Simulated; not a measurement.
# The substitutional impurity S_F in LaOF (P4/nmm) at charge 0, part 2 of 2

Wanted: the geometry of S_F at charge 0 in LaOF (P4/nmm), and the states that it brings. We take a cell of 72 host atoms with 1 F taken out and 1 S put in.

Plane-wave PAW DFT, PBEsol; relaxation and single points of a defect supercell.

So far: Starting point; Relaxation, PBEsol.

### 2. Relaxation, PBEsol (continued)

Level of this step: plane-wave PAW DFT, PBEsol; relaxation of all atoms of a defect supercell.

The steps of the relaxation:

| step | energy less that of the first step (eV) | largest force component (eV/Å) |
| --- | --- | --- |
| 1 | 0.0000 | 2.1278 |
| 2 | -1.0290 | 1.2603 |
| 3 | -1.4569 | 0.5748 |
| 4 | -1.5822 | 0.1013 |
| 5 | -1.5855 | 0.0238 |
| 6 | -1.5860 | 0.0117 |

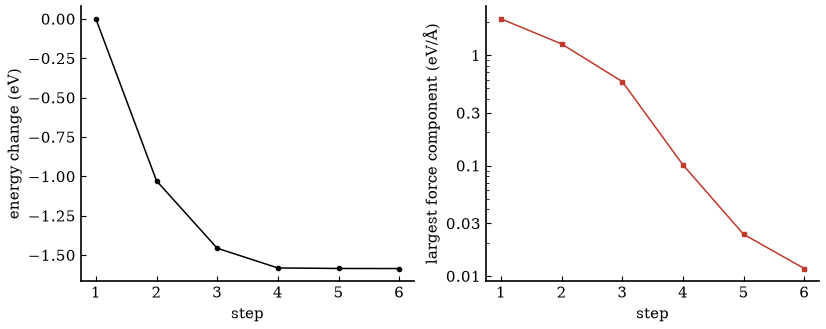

Energy and largest force along the relaxation.

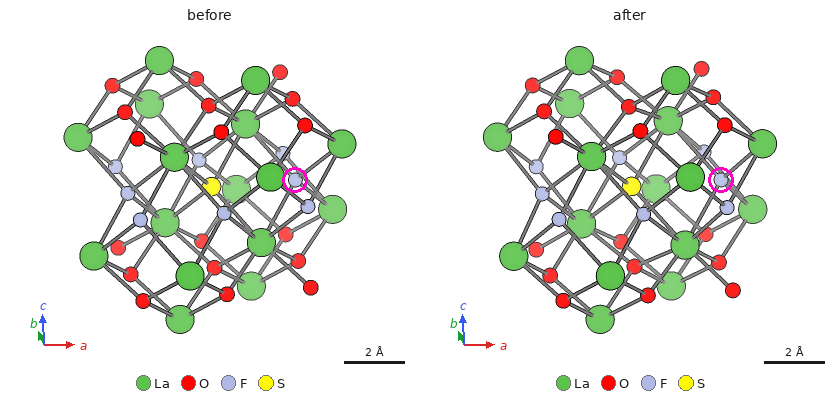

Before and after: the atoms that start within 5 Å of the centre. F67, which moves most, is ringed if it is among them.

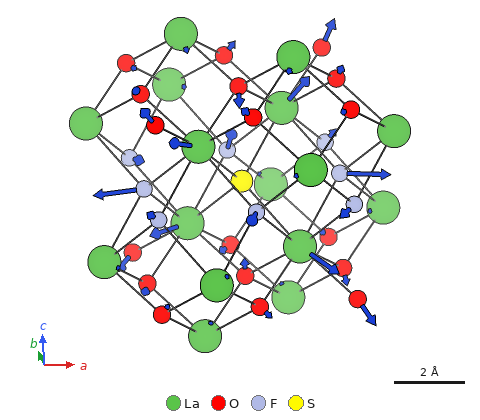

Displacements in the relaxation from the typed sites near the centre, exaggerated, the mean shift taken out; the longest in the cell stands for 0.18 Å.

The atoms that moved most (Å, from the sites as typed, ahead of the random displacement, the mean shift of all atoms taken out):

| atom | dx | dy | dz | length |
| --- | --- | --- | --- | --- |
| F67 | 0.134 | 0.115 | -0.015 | 0.178 |
| F68 | -0.133 | -0.116 | -0.014 | 0.177 |
| F33 | 0.080 | -0.140 | 0.017 | 0.162 |
| F69 | -0.080 | 0.139 | 0.017 | 0.161 |
| La60 | -0.001 | 0.145 | 0.056 | 0.155 |
| La59 | 0.002 | -0.144 | 0.056 | 0.155 |
| La39 | 0.139 | 0.004 | -0.063 | 0.153 |
| La38 | -0.139 | -0.004 | -0.063 | 0.153 |

The largest force component ends at 0.0117 eV/Å, within the tolerance of 0.02 eV/Å. The energy fell by 1.59 eV, counted from the randomly displaced start.

Neighbours of S72 at the end:

| atom | distance (Å) |
| --- | --- |
| La60 | 2.749 |
| La59 | 2.749 |
| La39 | 2.751 |
| La38 | 2.751 |
| O63 | 2.823 |
| O45 | 2.843 |
| F69 | 3.012 |
| F33 | 3.013 |
| F67 | 3.033 |
| F68 | 3.033 |

### 3. Levels and charges at this geometry

The relaxed structure is kept and the sampling changed to a 2×2×2 shifted mesh. This run also reports how far each state near the gap is spread, and the spin density at the nuclei.

The sampling is now a 2×2×2 shifted mesh.

q0_M1.point/input.yaml reads:

```yaml
crystal:
  checkpoint: "../q0_M1.relax.run"
  host: checkpoint
basis:
  ecutwfc: 420
  xc_grid: 2
hamiltonian:
  xc: pbesol
kpoints:
  mp_grid: { grid: [2, 2, 2], shift: [0.5, 0.5, 0.5] }
magnetization:
  spin_polarized: true
  initial_magnetization: 1
  spin_locking: { lock_magnetization: hard }
scf:
  occupations: { method: fermi_dirac, width: 0.01 }
  max_iter: 80
output:
  forces: true
  eigenvalues: true
  charged_corrections:
    epsilon: [3.78, 3.78, 3.33]
    static_epsilon: [17.99, 17.99, 12.96]
    defect_position: [0.666667, 0.666667, 0.5]
  eigenstates: { localisation: true }
  populations: true
  efg: {}
  band_densities: [{ bands: [v1, v1] }, { bands: [c1, c1] }]
  write_density: true
  write_potential: true
  volumetric_format: npy
  elf: true
checkpoint:
  read: "../q0_M1.relax.run"
  write: "../q0_M1.point.run"
  compress: false
  write_wavefunctions: false
  write_every: 100000
```

On the command line:

```sh
dft run input.yaml --threads 4 --pin off --max-ram 7536MiB --backend cpu --events-out ev --progress --plain --runs-dir out
```

Numbers of over 12 decimals in the logs are rounded to 6 here.

The log of the run:

```text
[...]
crystal.checkpoint: the structure is that of <dir>, a `relax` run, at its step 6: its result, under pbesol at a charge of 0 e; 72 atoms read, 0 with a starting moment; crystal.structure_sha256 for this input is
La: projections on atomic orbitals take those of the free atom [Kr 4d10] 4f0 5s2 5p6 5d1 6s2, of charge +0.00 (hamiltonian.pseudopotentials.projection_atoms); the dataset's partial waves leave at most 1.9e-5 of an orbital's norm unspanned inside its sphere
La: output.efg is read without spin–orbit coupling, which moves field gradients at and beside such atoms by some per cent and up to a factor of two; PAW files take it under magnetization.noncollinear and magnetization.spin_orbit
[...]
Crystal: 72 atoms, lattice volume = 1131.773 Å³
Basis set: ecut = 420 eV, 22109 PW (Γ), exchange–correlation on 128×160×160 points (8 copies of the dense FFT grid, shifted against one another)
Bands: 360, of which v1, the nominal top of the filled ones, is band 288 counted from 1 (287 counted from 0)
Symmetry: 1 space group operations
[...]
k-points: 4 of 8 (time reversal used)
[...]
Stability of the state it starts from, as read at its close in the collinear treatment: not read negative (Ritz values of 1 − χ₀K, real part plus size of imaginary part, from 1.0 to 1.2, by its mixing steps under no symmetry); [...]
Starting moments: Σ|m| = 1 μB on 72 of 72 sites; this step starts from the density that it was given
[...]
iter 1 solved again at ethr=2.86e-8 eV; its pass at ethr=3.10e-3 eV (dr2=1.64e-4 eV) is discarded
[...]
SCF iter   7: F=-180773.725385 eV  HF=-180773.725385 eV  |F-HF|=2.04e-10  |Δ(HF+E_count)|=   7.95e-9  Δρ=6.16e-7 (↑4.64e-7 ↓6.16e-7)  dr2=1.44e-8  dr2_m=4.38e-10  M=1.000 μB ∫|m|=1.085 μB  ethr=1.24e-11  ⟨swp⟩=7.5  Hψ=15940  notcnv=0
SCF 1 converged in 7 iterations: F = -180773.725385 eV  dr2 = 1.44e-8
[...]
SCF converged after 7 iterations
[...]
Magnetization: 1.0000 μB (288.0000 up, 287.0000 down)
Absolute magnetization: 1.0861 μB (∫|ρ↑−ρ↓|, with the PAW one-centre terms)
[...]
Per-site moments (μB) at R_I (Å): [(0.000112613, 0.971393), (3.13042152542408e-5, 0.978599), (3.174370746005924e-5, 0.978729), [... 69 left out ...]
Free energy (F): -180773.725385 eV
[...]
Internal energy: -180773.725385 eV  (E = F + TS)
E sigma→0 (E₀):  -180773.725385 eV
Fermi energy:    8.876347 (↑ 10.757301, ↓ 8.876345) eV
[...]
--- Forces (eV/Å), atoms counted from 1 ---
  atom   1  La     0.00117034    -0.00261399    -0.00804572
  atom   2  La     0.00130189     0.00449431    -0.01004507
  [... 30 atoms left out ...]
  atom  33  F      0.00522191     0.00644054    -0.00200040
  [... 4 atoms left out ...]
  atom  38  La     0.00683313     0.00373068    -0.00800718
  atom  39  La    -0.00926102    -0.00385876    -0.00832675
  [... 5 atoms left out ...]
  atom  45  O      0.00174887     0.00074013    -0.00752816
  [... 13 atoms left out ...]
  atom  59  La    -0.00569114     0.00678429     0.00370820
  atom  60  La     0.00357623    -0.00813020     0.00611051
  [... 2 atoms left out ...]
  atom  63  O      0.00115982     0.00010229     0.00332964
  [... 3 atoms left out ...]
  atom  67  F     -0.00720738     0.01050054     0.01172380
  [... 1 atom left out ...]
  atom  69  F     -0.00668177    -0.00605132    -0.00078068
  [... 2 atoms left out ...]
  atom  72  S     -0.00002100    -0.00084403    -0.00457405
  max |Σ_I F_I| component: 1.12e-4 eV/Å
--- PAW observables at the nuclei: V_zz in 10²¹ V/m², potentials from the cell's mean, atoms counted from 1 ---
  [... 64 lines on atoms farther from the defect left out ...]
  atom  33  F  V_zz =    -1.245721   η = 0.3700   by run symmetry: allowed
            electrostatic potential = -742.349560 V   contact ρ = 3109.704849 e/Å³   contact ρ_s (e/Å³): all electrons -0.006859, valence -0.006868
  [... 8 lines on atoms farther from the defect left out ...]
  atom  38  La V_zz =    -7.345569   η = 0.2506   by run symmetry: allowed
[...]
atom  39  La V_zz =    -7.324484   η = 0.2561   by run symmetry: allowed
[...]
atom  45  O  V_zz =    +4.435420   η = 0.1640   by run symmetry: allowed
[...]
atom  59  La V_zz =    -7.409200   η = 0.5504   by run symmetry: allowed
[...]
atom  60  La V_zz =    -7.420946   η = 0.5461   by run symmetry: allowed
[...]
atom  63  O  V_zz =    +4.465872   η = 0.1859   by run symmetry: allowed
[...]
atom  67  F  V_zz =    -1.235259   η = 0.2390   by run symmetry: allowed
[...]
atom  69  F  V_zz =    -1.246495   η = 0.3706   by run symmetry: allowed
[...]
atom  72  S  V_zz =   +20.898333   η = 0.0115   by run symmetry: allowed
[...]
--- Band table (eV; the first three rows and the last of 8) ---
[...]
[... further k-points left out ...]
--- Löwdin populations: 72 sites ---
  site symbol       q [e]    m [muB]
     0     La     10.0305     0.0001
     1     La     10.0290    -0.0000
  [... 30 atoms left out ...]
    32      F      7.4190     0.0003
  [... 4 atoms left out ...]
    37     La     10.1724     0.0115
    38     La     10.1725     0.0115
  [... 5 atoms left out ...]
    44      O      6.4864     0.1573
  [... 13 atoms left out ...]
    58     La     10.1711     0.0111
    59     La     10.1711     0.0111
  [... 2 atoms left out ...]
    62      O      6.4837     0.1605
  [... 3 atoms left out ...]
    66      F      7.4203     0.0002
  [... 1 atom left out ...]
    68      F      7.4190     0.0003
  [... 2 atoms left out ...]
    71      S      6.0332     0.5331
  spilling = 0.002087 (of n_electrons = 575.000000)
--- Band densities, each state counted as filled ---
  window                                       electrons  max residual (eV)  cut levels
  bands: [v1, v1]                    1.000000 + 1.000000             2.1e-4           0
  bands: [c1, c1]                    1.000000 + 1.000000             4.7e-4           0
```

The job ended after 6.4 min (4 threads of Arm Neoverse V2, shared host; peak memory 5.6 GiB).

Under PBEsol at a 2×2×2 shifted mesh the largest force component on this structure is 0.01 eV/Å.

States next to the filling edge at the first k-point, on the run's own zero (eigenstates.tsv). The participation number counts the atoms that a state is spread over, of 72; bands count from 0.

| spin | band | energy (eV) | occupation | participation | largest share on | share |
| --- | --- | --- | --- | --- | --- | --- |
| down | 281 | 8.127 | 1.00 | 29.5 | O45 | 0.06 |
| down | 282 | 8.154 | 1.00 | 31.1 | O45 | 0.05 |
| down | 283 | 8.194 | 1.00 | 31.7 | O9 | 0.05 |
| down | 284 | 8.208 | 1.00 | 23.5 | O10 | 0.08 |
| down | 285 | 8.574 | 1.00 | 4.5 | S72 | 0.45 |
| down | 286 | 8.596 | 1.00 | 4.8 | S72 | 0.44 |
| down | 287 | 9.151 | 0.00 | 3.6 | S72 | 0.48 |
| down | 288 | 13.008 | 0.00 | 52.3 | La20 | 0.03 |
| down | 289 | 13.012 | 0.00 | 51.5 | La40 | 0.03 |
| down | 290 | 13.115 | 0.00 | 50.2 | La55 | 0.04 |
| down | 291 | 13.121 | 0.00 | 54.6 | La22 | 0.03 |
| up | 282 | 8.135 | 1.00 | 30.4 | O9 | 0.06 |
| up | 283 | 8.174 | 1.00 | 31.1 | O9 | 0.05 |
| up | 284 | 8.189 | 1.00 | 23.5 | O10 | 0.08 |
| up | 285 | 8.447 | 1.00 | 6.2 | S72 | 0.38 |
| up | 286 | 8.470 | 1.00 | 6.2 | S72 | 0.37 |
| up | 287 | 8.512 | 1.00 | 5.1 | S72 | 0.38 |
| up | 288 | 13.004 | 0.00 | 52.5 | La20 | 0.03 |
| up | 289 | 13.007 | 0.00 | 51.7 | La40 | 0.03 |
| up | 290 | 13.112 | 0.00 | 51.0 | La55 | 0.04 |
| up | 291 | 13.115 | 0.00 | 54.0 | La1 | 0.03 |
| up | 292 | 13.118 | 0.00 | 54.3 | La22 | 0.04 |

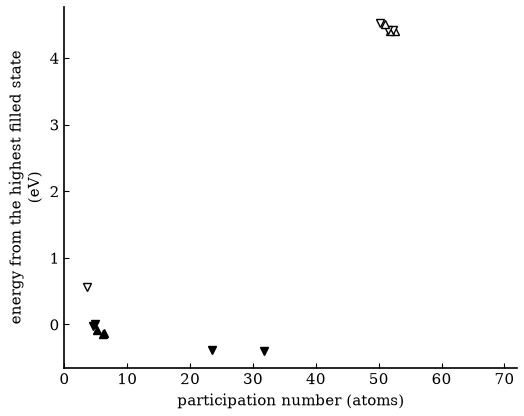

States next to the filling edge at the first k-point: energy against spread. Filled marks are occupied, open marks empty; triangles up and down are the spins.

Under PBEsol at the first k-point of a 2×2×2 shifted mesh, the highest filled state is spin down, spread over 5 of 72 atoms, and the lowest empty one, 0.56 eV above it, is spin down, spread over 4 of 72 atoms.

Löwdin populations of the atoms near the centre, and their excess over far atoms of the same element, which can also hold differences between inequivalent host sites (the log counts sites from 0):

| atom | distance from the centre (Å) | electrons | excess |
| --- | --- | --- | --- |
| S72 | 0.00 | 6.033 | - |
| La60 | 2.75 | 10.171 | 0.131 |
| La38 | 2.75 | 10.172 | 0.133 |
| La39 | 2.75 | 10.172 | 0.133 |
| La59 | 2.75 | 10.171 | 0.131 |
| O63 | 2.82 | 6.484 | -0.007 |
| O45 | 2.84 | 6.486 | -0.004 |
| F69 | 3.01 | 7.419 | 0.001 |

The largest moments in the atoms' spheres: S72 0.45, O63 0.15, O45 0.15, O43 0.01, O44 0.01, O26 0.01 μB.

Contact couplings A = (2/3) μ0 ge μB gN μN ρs / (2S h), for each element's most abundant magnetic isotope:

| atom | isotope | distance from the centre (Å) | contact spin density (e/Å³) | A (MHz) |
| --- | --- | --- | --- | --- |
| O63 | 17O | 2.82 | 0.181 | -16.3 |
| O45 | 17O | 2.84 | 0.170 | -15.3 |
| La42 | 139La | 4.59 | 0.155 | 14.6 |
| La41 | 139La | 4.59 | 0.155 | 14.6 |
| La57 | 139La | 4.57 | 0.154 | 14.5 |
| La56 | 139La | 4.57 | 0.154 | 14.5 |
| S72 | 33S | 0.00 | 0.190 | 9.7 |
| La38 | 139La | 2.75 | -0.0676 | -6.4 |
| La39 | 139La | 2.75 | -0.0675 | -6.4 |
| La60 | 139La | 2.75 | -0.0669 | -6.3 |

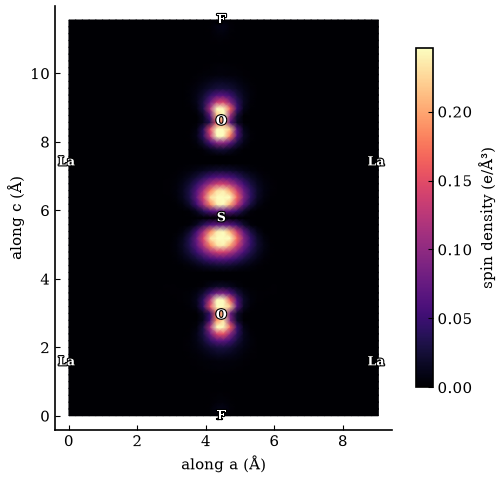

Spin density in the ac plane at fractional y = 0.667, through the centre, with atoms of La and O and F and S within 0.45 Å of it.

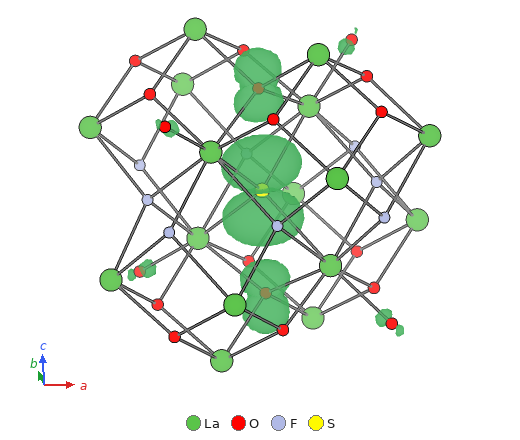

Surface of spin density = 0.019 e/Å³, which holds about 70 % of the integral of its size. Atoms within 5.5 Å of the centre are drawn.

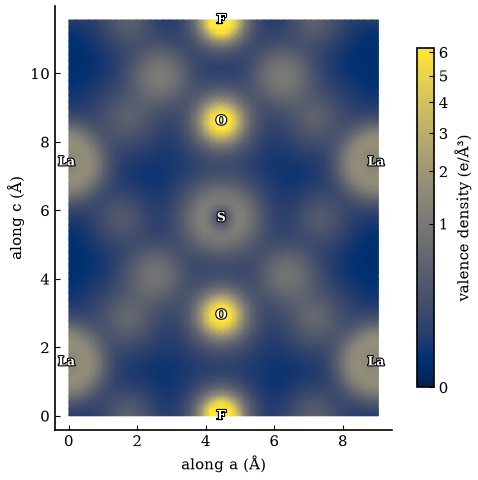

Valence density in the ac plane at fractional y = 0.667, through the centre, with atoms of La and O and F and S within 0.45 Å of it. It is the smooth field of the valence electrons, not physical close to the nuclei. The colour scale is stretched toward low values.

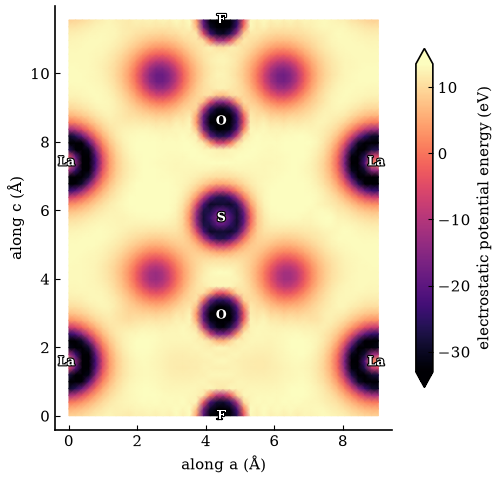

Electrostatic potential energy in the ac plane at fractional y = 0.667, through the centre, with atoms of La and O and F and S within 0.45 Å of it. With pseudopotentials it is smooth inside the atoms' cores, unlike the true potential.

From the caveats of place-levels on the PBEsol run of this state at a 2×2×2 shifted mesh, each cut to its opening words:

- charge 0 (1 μB): its displacements don't fall off away from the defect: farther atoms stand 0.037 Å off the host's places

### 4. Results

```yaml
charge: 0
total_moment: 1.00 μB, locked in the input
energy_gained_in_the_first_finished_relaxation_of_this_state_as_set_up: 1.59 eV, from the randomly displaced start
largest_displacement_from_the_ideal_sites: 0.18 Å
neighbours_of_s72: La 2.75, La 2.75, La 2.75, La 2.75, O 2.82, O 2.84 Å
move_of_s72_off_its_site: 0.00 Å
highest_filled_state_at_the_first_k_point: spin down, spread over 5 of 72 atoms
lowest_empty_state_at_the_first_k_point: 0.56 eV above it, spin down, spread over 4 of 72 atoms
largest_moment_in_an_atom_s_sphere: 0.45 μB on S72
largest_contact_hyperfine_coupling: -16.3 MHz (17O, O63)
```

**Reading.** At charge 0 the cell relaxes by 1.59 eV from its start (a figure that depends in part on that start) in its first finished relaxation; after the last one (PBEsol) atoms stand up to 0.18 Å from the ideal sites; at the first k-point the highest filled state is spread over 5 of 72 atoms and the lowest empty one lies 0.56 eV above it. place-levels (PBEsol) holds charge 0 at 1 μB, and puts (0/−1) at 0.81 eV above the valence top, with a gap of 4.61 eV. The energy fell by 1.586 eV from the randomly displaced start; against the sites as typed, F67 ends farthest off, by 0.18 Å, once the mean shift is taken out. What this leaves open: PBEsol makes the gap too small and tends to spread out bound carriers; spin–orbit coupling, which can matter with heavy atoms, is left out.

[Logs are printed without paths, hosts, clocks, repeated set-up lines and the standing remarks that a program may print on its own settings, such as how far it seeks lower states.]

[Hosts, paths, dates, database ids (printed as entryN), source tags and the programs' standing remarks are cut or masked in the printed files.]

[A defect's name tells the site on which it was built; relaxed atoms can leave that site.]

[For some hosts the program warned that the k-mesh of the response run may be too coarse for force constants and the static dielectric constant; such warnings are not shown here.]
